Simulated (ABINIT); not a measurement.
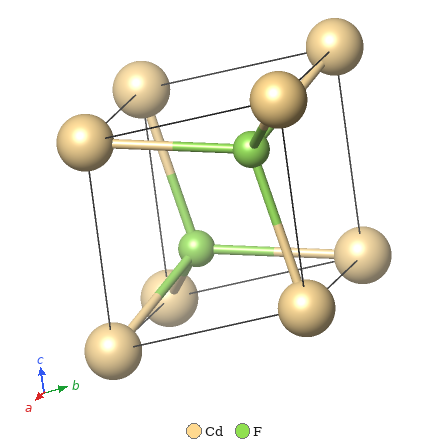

System: CdF₂, space group Fm-3m (No. 225). The picture shows the cell.

Input of the run:
```
# Datasets
ndtset 3

# Pseudopotentials
pp_dirpath "./"
pseudos "Cd.upf, F.upf"

# Structure
acell 3*1.0
rprim
     0.0000000000     5.0049744498     5.0049744498
     5.0049744498     0.0000000000     5.0049744498
     5.0049744498     5.0049744498     0.0000000000
ntypat 2
znucl 48 9
natom 3
typat 1 2 2
chkprim 0
chksymtnons 0
tolsym 1.0e-6
xred
            0.0            0.0            0.0
            3/4            3/4            3/4
            1/4            1/4            1/4

# Plane-wave basis
ecut 53.0
ecutsm 0.5

# k points
ngkpt 4 4 4
nshiftk 4
shiftk
     0.5000000000     0.5000000000     0.5000000000
     0.5000000000     0.0000000000     0.0000000000
     0.0000000000     0.5000000000     0.0000000000
     0.0000000000     0.0000000000     0.5000000000

# Exchange and correlation
ixc 7

# Bands and occupations
nband 17
occopt 1

# SCF cycle
nstep 80
diemac 6.0

# Output
prteig 0
prtebands 0
prtwf 0
prtden 0
prtpot 0

# Dataset 1: ground state
kptopt1 1
tolvrs1 1.0e-15
prtwf1 1

# Dataset 2: derivatives of the wave functions by k
iscf2 -3
rfelfd2 2
rfdir2 1 1 1
getwfk2 1
kptopt2 2
nqpt2 1
qpt2 0.0 0.0 0.0
tolwfr2 1.0e-18
prtwf2 1

# Dataset 3: response at q = 0 to electric field
rfelfd3 3
rfdir3 1 1 1
getwfk3 1
getddk3 2
kptopt3 2
nqpt3 1
qpt3 0.0 0.0 0.0
tolvrs3 1.0e-9
```

Run as:
```bash
mpirun --bind-to none -np 4 abinit run.abi > log 2>&1
mrgddb < mrgddb.in > mrgddb.log 2>&1
anaddb anaddb.abi > anaddb.log 2>&1
```

How it was computed, with ABINIT 10.8.3: Born effective charges by linear response at the zone centre, in units of the proton charge, Cartesian axes of the given cell; plane-wave DFT, no spin polarisation. Level: LDA.

k mesh 4×4×4; occupations fixed; potentials PseudoDojo NC SR LDA v0.4.1 standard; wave cutoff 1442 eV; program settings cutoff over hint 1.

Describe the result: the mean Born effective charge of each atom. The cases: Cd; F 1; F 2.

The largest in size is that of Cd, 2.45 e, and the charges add up to 0.00 e. The charges are isotropic.

```tsv
atom	mean Born effective charge (e)
Cd	2.452
F 1	-1.226
F 2	-1.226
```

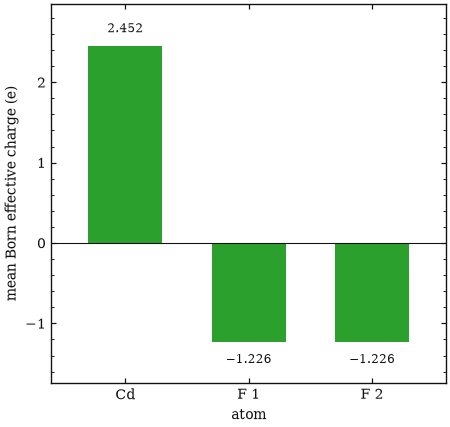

Note: shifted mesh, misses the zone centre.

Cost: the ABINIT run behind this (3 atoms in its input) took 7.3 min (wall time) on 4 MPI ranks of Intel Xeon 6975P-C (Granite Rapids). The host was shared, so the time is rough.
